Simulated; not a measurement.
# The series with 12 electrons, Yb⁵⁸⁺ to Mt⁹⁷⁺

What does a rising nuclear charge do to the levels of a fixed set of electrons? The series is run ion by ion, each ion in its NIST ground configuration.

The numbers are computed with a radial shooting solver on a logarithmic mesh, Libxc functionals (scalar-relativistic Kohn-Sham, PBE, spin-polarised, spherical densities, point nucleus), except any that are marked as measured or tabulated.

### Step 1. Starting point

```
electrons     : 12
ions          : Yb⁵⁸⁺, Ta⁶¹⁺, Os⁶⁴⁺, Au⁶⁷⁺, Pb⁷⁰⁺, At⁷³⁺, Ra⁷⁶⁺, Pa⁷⁹⁺, Pu⁸²⁺, Bk⁸⁵⁺, Fm⁸⁸⁺, Lr⁹¹⁺, Sg⁹⁴⁺, Mt⁹⁷⁺
configuration : NIST ground configuration of each
```

In the logs a row gives level, spin channel, occupation and eigenvalue; Etot, Ekin, Encl (electron-nucleus), Eh (Hartree) and Exc are energies, all in hartree; err is the last residual, it the number of iterations.

### Step 2. Yb⁵⁸⁺, [Ne] 3s2

Settings of this run:

```text
Z 70
configuration [Ne] 3s2 3p0 4s0 3d0
relativity scalar-relativistic
functional pbe,pbe
spin polarised
nucleus point
c 137.035999084
```

What it wrote:

```text
1s      1   1.0000       -2424.10267371
2s      1   1.0000        -545.40408819
2p      1   3.0000        -501.67046580
3s      1   1.0000        -223.47458344
3p      1   0.0000        -210.46198928
4s      1   0.0000        -120.35536951
3d      1   0.0000        -198.97672755
1s      2   1.0000       -2424.10267371
2s      2   1.0000        -545.40408819
2p      2   3.0000        -501.67046580
3s      2   1.0000        -223.47458344
3p      2   0.0000        -210.46198928
4s      2   0.0000        -120.35536951
3d      2   0.0000        -198.97672755
Etot -10237.65490794412
Ekin 11433.914492268026
Encl -22417.639112351346
Eh 881.0350203629006
Exc -134.9653082236994
err 1.3015281876186175e-09
it 13
```

Highest occupied level: 3s at -6081.1 eV.

Sizes of the orbitals, from the radial functions (bohr):

```
level  occupation  energy (eV)      <r>  outermost maximum (interpolated)  90 % within  nodes
   1s           2       -65963  0.01964                            0.0124       0.0357      0
   2s           2     -14841.2  0.08212                            0.0700        0.127      1
   2p           6     -13651.1  0.07283                            0.0570        0.118      0
   3s           2      -6081.1   0.1968                             0.187        0.286      2
   3p           0      -5727.0   0.1921                             0.182        0.284      1
   3d           0      -5414.4   0.1688                             0.144        0.256      0
   4s           0      -3275.0   0.3630                             0.368        0.511      3
```

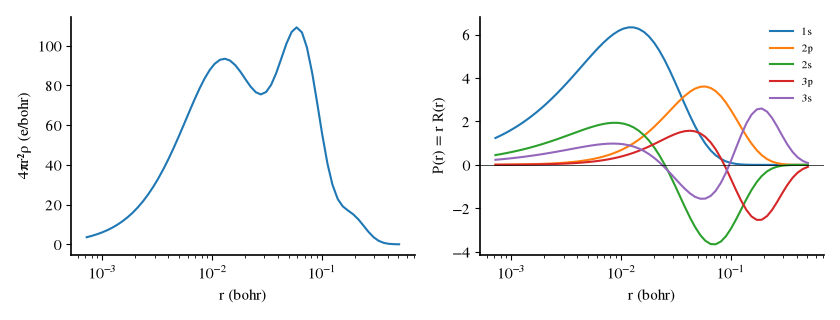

Radial density (left) and radial functions of outer levels (right).

### Step 3. Ta⁶¹⁺, [Ne] 3s2

Settings, as their differences from step 2:

```diff
@@ -1,2 +1,2 @@
-Z 70
+Z 73
 configuration [Ne] 3s2 3p0 4s0 3d0
```

What it wrote:

```text
1s      1   1.0000       -2664.36075224
2s      1   1.0000        -603.88840824
2p      1   3.0000        -552.83903220
3s      1   1.0000        -247.63869683
3p      1   0.0000        -232.53132474
4s      1   0.0000        -133.36333960
3d      1   0.0000        -219.73371748
1s      2   1.0000       -2664.36075224
2s      2   1.0000        -603.88840824
2p      2   3.0000        -552.83903220
3s      2   1.0000        -247.63869683
3p      2   0.0000        -232.53132474
4s      2   0.0000        -133.36333960
3d      2   0.0000        -219.73371748
Etot -11234.853343265104
Ekin 12692.419764017563
Encl -24712.527749058227
Eh 927.5037160795939
Exc -142.2490743040347
err 1.1543742317162085e-09
it 13
```

Highest occupied level: 3s at -6738.6 eV.

### Step 4. Os⁶⁴⁺, [Ne] 3s2

Settings, as their differences from step 3:

```diff
@@ -1,2 +1,2 @@
-Z 73
+Z 76
 configuration [Ne] 3s2 3p0 4s0 3d0
```

What it wrote:

```text
1s      1   1.0000       -2919.18576287
2s      1   1.0000        -666.28963051
2p      1   3.0000        -606.73485298
3s      1   1.0000        -273.34030011
3p      1   0.0000        -255.80257909
4s      1   0.0000        -147.16518543
3d      1   0.0000        -241.54721306
1s      2   1.0000       -2919.18576287
2s      2   1.0000        -666.28963051
2p      2   3.0000        -606.73485298
3s      2   1.0000        -273.34030011
3p      2   0.0000        -255.80257909
4s      2   0.0000        -147.16518543
3d      2   0.0000        -241.54721306
Etot -12289.423268521185
Ekin 14056.449623447428
Encl -27171.124325680838
Eh 974.9917656363391
Exc -149.74033192411565
err 1.0376263528189638e-09
it 13
```

Highest occupied level: 3s at -7438.0 eV.

### Step 5. Au⁶⁷⁺, [Ne] 3s2

Settings, as their differences from step 4:

```diff
@@ -1,2 +1,2 @@
-Z 76
+Z 79
 configuration [Ne] 3s2 3p0 4s0 3d0
```

What it wrote:

```text
1s      1   1.0000       -3189.32280679
2s      1   1.0000        -732.83868775
2p      1   3.0000        -663.40429570
3s      1   1.0000        -300.65211515
3p      1   0.0000        -280.29617599
4s      1   0.0000        -161.79152949
3d      1   0.0000        -264.42300162
1s      2   1.0000       -3189.32280679
2s      2   1.0000        -732.83868775
2p      2   3.0000        -663.40429570
3s      2   1.0000        -300.65211515
3p      2   0.0000        -280.29617599
4s      2   0.0000        -161.79152949
3d      2   0.0000        -264.42300162
Etot -13403.82732415924
Ekin 15536.783974407728
Encl -29806.741404691216
Eh 1023.5917376450079
Exc -157.46163152076014
err 9.328360954957014e-10
it 13
```

Highest occupied level: 3s at -8181.2 eV.

### Step 6. Pb⁷⁰⁺, [Ne] 3s2

Settings, as their differences from step 5:

```diff
@@ -1,2 +1,2 @@
-Z 79
+Z 82
 configuration [Ne] 3s2 3p0 4s0 3d0
```

What it wrote:

```text
1s      1   1.0000       -3475.61837656
2s      1   1.0000        -803.79891541
2p      1   3.0000        -722.89626823
3s      1   1.0000        -329.65647777
3p      1   0.0000        -306.03377541
4s      1   0.0000        -177.27684815
3d      1   0.0000        -288.36714457
1s      2   1.0000       -3475.61837656
2s      2   1.0000        -803.79891541
2p      2   3.0000        -722.89626823
3s      2   1.0000        -329.65647777
3p      2   0.0000        -306.03377541
4s      2   0.0000        -177.27684815
3d      2   0.0000        -288.36714457
Etot -14580.840321503345
Ekin 17146.163078497364
Encl -32634.971615331146
Eh 1073.4071391163059
Exc -165.43892378586844
err 8.438289313660301e-10
it 13
```

3s is the highest filled level (-8970.4 eV).

### Step 7. At⁷³⁺, [Ne] 3s2

Settings, as their differences from step 6:

```diff
@@ -1,2 +1,2 @@
-Z 82
+Z 85
 configuration [Ne] 3s2 3p0 4s0 3d0
```

What it wrote:

```text
1s      1   1.0000       -3779.03925368
2s      1   1.0000        -879.47221211
2p      1   3.0000        -785.26227845
3s      1   1.0000        -360.44706370
3p      1   0.0000        -333.03831972
4s      1   0.0000        -193.66013129
3d      1   0.0000        -313.38596859
1s      2   1.0000       -3779.03925368
2s      2   1.0000        -879.47221211
2p      2   3.0000        -785.26227845
3s      2   1.0000        -360.44706370
3p      2   0.0000        -333.03831972
4s      2   0.0000        -193.66013129
3d      2   0.0000        -313.38596859
Etot -15823.605178236567
Ekin 18899.774430378893
Encl -35674.231873541554
Eh 1124.5546166964155
Exc -173.7023517703226
err 7.680510430043265e-10
it 13
```

Highest occupied level: 3s at -9808.3 eV.

### Step 8. Ra⁷⁶⁺, [Ne] 3s2

Settings, as their differences from step 7:

```diff
@@ -1,2 +1,2 @@
-Z 85
+Z 88
 configuration [Ne] 3s2 3p0 4s0 3d0
```

What it wrote:

```text
1s      1   1.0000       -4100.69635136
2s      1   1.0000        -960.20683214
2p      1   3.0000        -850.55648765
3s      1   1.0000        -393.13105739
3p      1   0.0000        -361.33408088
4s      1   0.0000        -210.98570722
3d      1   0.0000        -339.48605399
1s      2   1.0000       -4100.69635136
2s      2   1.0000        -960.20683214
2p      2   3.0000        -850.55648765
3s      2   1.0000        -393.13105739
3p      2   0.0000        -361.33408088
4s      2   0.0000        -210.98570722
3d      2   0.0000        -339.48605399
Etot -17135.703390056424
Ekin 20815.90007311404
Encl -38946.482927666584
Eh 1177.166750235487
Exc -182.28728573936635
err 7.038303517269166e-10
it 13
```

The top filled level is 3s, -10697.6 eV.

### Step 9. Pa⁷⁹⁺, [Ne] 3s2

Settings, as their differences from step 8:

```diff
@@ -1,2 +1,2 @@
-Z 88
+Z 91
 configuration [Ne] 3s2 3p0 4s0 3d0
```

What it wrote:

```text
1s      1   1.0000       -4441.87518011
2s      1   1.0000       -1046.40736819
2p      1   3.0000        -918.83575235
3s      1   1.0000        -427.83191166
3p      1   0.0000        -390.94670686
4s      1   0.0000        -229.30428718
3d      1   0.0000        -366.67421900
1s      2   1.0000       -4441.87518011
2s      2   1.0000       -1046.40736819
2p      2   3.0000        -918.83575235
3s      2   1.0000        -427.83191166
3p      2   0.0000        -390.94670686
4s      2   0.0000        -229.30428718
3d      2   0.0000        -366.67421900
Etot -18521.244963106208
Ekin 22916.79108581052
Encl -42478.196003388955
Eh 1231.3956506674472
Exc -191.2356961952203
err 6.494678629998661e-10
it 13
```

3s is the highest filled level (-11641.9 eV).

### Step 10. Pu⁸²⁺, [Ne] 3s2

Settings, as their differences from step 9:

```diff
@@ -1,2 +1,2 @@
-Z 91
+Z 94
 configuration [Ne] 3s2 3p0 4s0 3d0
```

What it wrote:

```text
1s      1   1.0000       -4804.07533405
2s      1   1.0000       -1138.54772412
2p      1   3.0000        -990.15964669
3s      1   1.0000        -464.69290890
3p      1   0.0000        -421.90326560
4s      1   0.0000        -248.67430633
3d      1   0.0000        -394.95749856
1s      2   1.0000       -4804.07533405
2s      2   1.0000       -1138.54772412
2p      2   3.0000        -990.15964669
3s      2   1.0000        -464.69290890
3p      2   0.0000        -421.90326560
4s      2   0.0000        -248.67430633
3d      2   0.0000        -394.95749856
Etot -19984.984848893546
Ekin 25229.870282835145
Encl -46301.674794096456
Eh 1287.4176693836953
Exc -200.59800701593156
err 6.046839588731679e-10
it 13
```

3s is the highest filled level (-12644.9 eV).

### Step 11. Bk⁸⁵⁺, [Ne] 3s2

Settings, as their differences from step 10:

```diff
@@ -1,2 +1,2 @@
-Z 94
+Z 97
 configuration [Ne] 3s2 3p0 4s0 3d0
```

What it wrote:

```text
1s      1   1.0000       -5189.06249926
2s      1   1.0000       -1237.18824728
2p      1   3.0000       -1064.59045325
3s      1   1.0000        -503.88183034
3p      1   0.0000        -454.23228281
4s      1   0.0000        -269.16367301
3d      1   0.0000        -424.34311507
1s      2   1.0000       -5189.06249926
2s      2   1.0000       -1237.18824728
2p      2   3.0000       -1064.59045325
3s      2   1.0000        -503.88183034
3p      2   0.0000        -454.23228281
4s      2   0.0000        -269.16367301
3d      2   0.0000        -424.34311507
Etot -21532.476168219044
Ekin 27789.419948657356
Encl -50456.900146464075
Eh 1345.4396745382353
Exc -210.43564495056052
err 5.695577326208446e-10
it 13
```

The top filled level is 3s, -13711.3 eV.

### Step 12. Fm⁸⁸⁺, [Ne] 3s2

Settings, as their differences from step 11:

```diff
@@ -1,2 +1,2 @@
-Z 97
+Z 100
 configuration [Ne] 3s2 3p0 4s0 3d0
```

What it wrote:

```text
1s      1   1.0000       -5598.93822037
2s      1   1.0000       -1342.99877341
2p      1   3.0000       -1142.19310436
3s      1   1.0000        -545.59719060
3p      1   0.0000        -487.96376863
4s      1   0.0000        -290.85209204
3d      1   0.0000        -454.83843803
1s      2   1.0000       -5598.93822037
2s      2   1.0000       -1342.99877341
2p      2   3.0000       -1142.19310436
3s      2   1.0000        -545.59719060
3p      2   0.0000        -487.96376863
4s      2   0.0000        -290.85209204
3d      2   0.0000        -454.83843803
Etot -23170.27561756591
Ekin 30639.004919175837
Encl -54994.16349993489
Eh 1405.7075869726818
Exc -220.82462377954081
err 5.445540597508193e-10
it 13
```

Highest occupied level: 3s at -14846.5 eV.

### Step 13. Lr⁹¹⁺, [Ne] 3s2

Settings, as their differences from step 12:

```diff
@@ -1,2 +1,2 @@
-Z 100
+Z 103
 configuration [Ne] 3s2 3p0 4s0 3d0
```

What it wrote:

```text
1s      1   1.0000       -6036.23547373
2s      1   1.0000       -1456.79028343
2p      1   3.0000       -1223.03504537
3s      1   1.0000        -590.07673762
3p      1   0.0000        -523.12922472
4s      1   0.0000        -313.83421516
3d      1   0.0000        -486.45092714
1s      2   1.0000       -6036.23547373
2s      2   1.0000       -1456.79028343
2p      2   3.0000       -1223.03504537
3s      2   1.0000        -590.07673762
3p      2   0.0000        -523.12922472
4s      2   0.0000        -313.83421516
3d      2   0.0000        -486.45092714
Etot -24906.224734796415
Ekin 33835.04345730357
Encl -59977.92574355506
Eh 1468.518260150374
Exc -231.8607086952946
err 5.312483356335255e-10
it 13
```

The top filled level is 3s, -16056.8 eV.

### Step 14. Sg⁹⁴⁺, [Ne] 3s2

Settings, as their differences from step 13:

```diff
@@ -1,2 +1,2 @@
-Z 103
+Z 106
 configuration [Ne] 3s2 3p0 4s0 3d0
```

What it wrote:

```text
1s      1   1.0000       -6504.05281247
2s      1   1.0000       -1579.55946251
2p      1   3.0000       -1307.18597441
3s      1   1.0000        -637.60932435
3p      1   0.0000        -559.76161842
4s      1   0.0000        -338.22401732
3d      1   0.0000        -519.18805121
1s      2   1.0000       -6504.05281247
2s      2   1.0000       -1579.55946251
2p      2   3.0000       -1307.18597441
3s      2   1.0000        -637.60932435
3p      2   0.0000        -559.76161842
4s      2   0.0000        -338.22401732
3d      2   0.0000        -519.18805121
Etot -26749.84460803975
Ekin 37452.2308225007
Encl -65492.644817488785
Eh 1534.236458684853
Exc -243.66707173652
err 5.322397856170191e-10
it 13
```

The top filled level is 3s, -17350.2 eV.

### Step 15. Mt⁹⁷⁺, [Ne] 3s2

Settings, as their differences from step 14:

```diff
@@ -1,2 +1,2 @@
-Z 106
+Z 109
 configuration [Ne] 3s2 3p0 4s0 3d0
```

What it wrote:

```text
1s      1   1.0000       -7006.24808309
2s      1   1.0000       -1712.55323398
2p      1   3.0000       -1394.71738380
3s      1   1.0000        -688.55196642
3p      1   0.0000        -597.89530143
4s      1   0.0000        -364.16104969
3d      1   0.0000        -553.05716952
1s      2   1.0000       -7006.24808309
2s      2   1.0000       -1712.55323398
2p      2   3.0000       -1394.71738380
3s      2   1.0000        -688.55196642
3p      2   0.0000        -597.89530143
4s      2   0.0000        -364.16104969
3d      2   0.0000        -553.05716952
Etot -28712.905911635713
Ekin 41592.07248937617
Encl -71651.89226477928
Eh 1603.319885234617
Exc -256.40602146722455
err 5.533327150044379e-10
it 13
```

The top filled level is 3s, -18736.5 eV.

### Step 16. All runs together

```
  ion  E (hartree)  ε(2p) (eV)  ε(3s) (eV)  ε(3p, empty) (eV)  ε(3d, empty) (eV)  ε(4s, empty) (eV)  <r>(3s) (bohr)
Yb⁵⁸⁺  -10237.6549    -13651.1     -6081.1            -5727.0            -5414.4            -3275.0          0.1968
Ta⁶¹⁺  -11234.8533    -15043.5     -6738.6            -6327.5            -5979.3            -3629.0          0.1866
Os⁶⁴⁺  -12289.4233    -16510.1     -7438.0            -6960.7            -6572.8            -4004.6          0.1773
Au⁶⁷⁺  -13403.8273    -18052.2     -8181.2            -7627.2            -7195.3            -4402.6          0.1686
Pb⁷⁰⁺  -14580.8403    -19671.0     -8970.4            -8327.6            -7846.9            -4823.9          0.1605
At⁷³⁺  -15823.6052      -21368     -9808.3            -9062.4            -8527.7            -5269.8          0.1530
Ra⁷⁶⁺  -17135.7034      -23145    -10697.6            -9832.4            -9237.9            -5741.2          0.1459
Pa⁷⁹⁺  -18521.2450      -25003    -11641.9           -10638.2            -9977.7            -6239.7          0.1393
Pu⁸²⁺  -19984.9848      -26944    -12644.9           -11480.6           -10747.3            -6766.8          0.1330
Bk⁸⁵⁺  -21532.4762      -28969    -13711.3           -12360.3           -11547.0            -7324.3          0.1271
Fm⁸⁸⁺  -23170.2756      -31081    -14846.5           -13278.2           -12376.8            -7914.5          0.1214
Lr⁹¹⁺  -24906.2247      -33280    -16056.8           -14235.1           -13237.0            -8539.9          0.1160
Sg⁹⁴⁺  -26749.8446      -35570    -17350.2           -15231.9           -14127.8            -9203.5          0.1108
Mt⁹⁷⁺  -28712.9059      -37952    -18736.5           -16269.6           -15049.5            -9909.3          0.1058
```

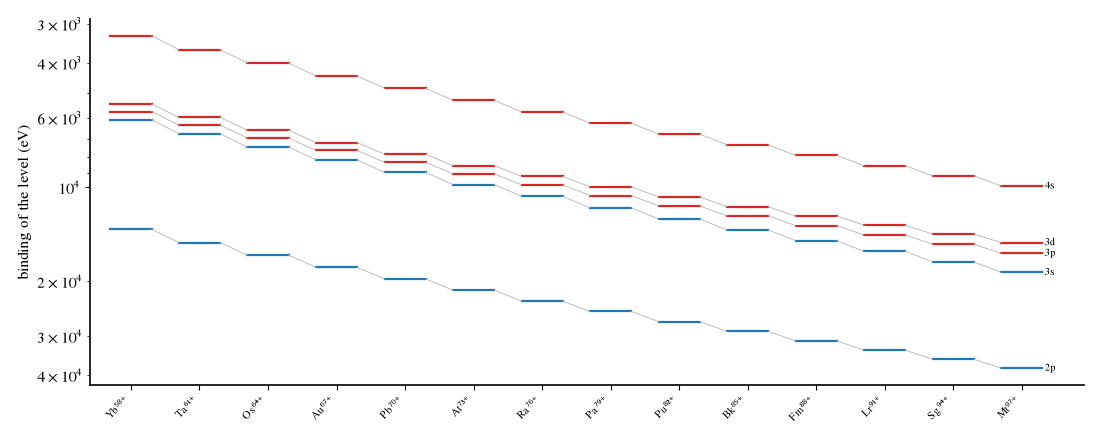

The outer levels along the series, on a logarithmic scale; empty levels red.

**Reading.** Between Yb⁵⁸⁺ and Mt⁹⁷⁺, 3s binds 3.08 times more strongly and its mean radius falls by a factor 1.86. The order of these tabulated levels, which need not hold every outer shell, does not change along the series.

Cost: 14 timed runs behind this took 0.13 to 0.14 s of wall time each (median 0.13 s), on one thread (processor not recorded).
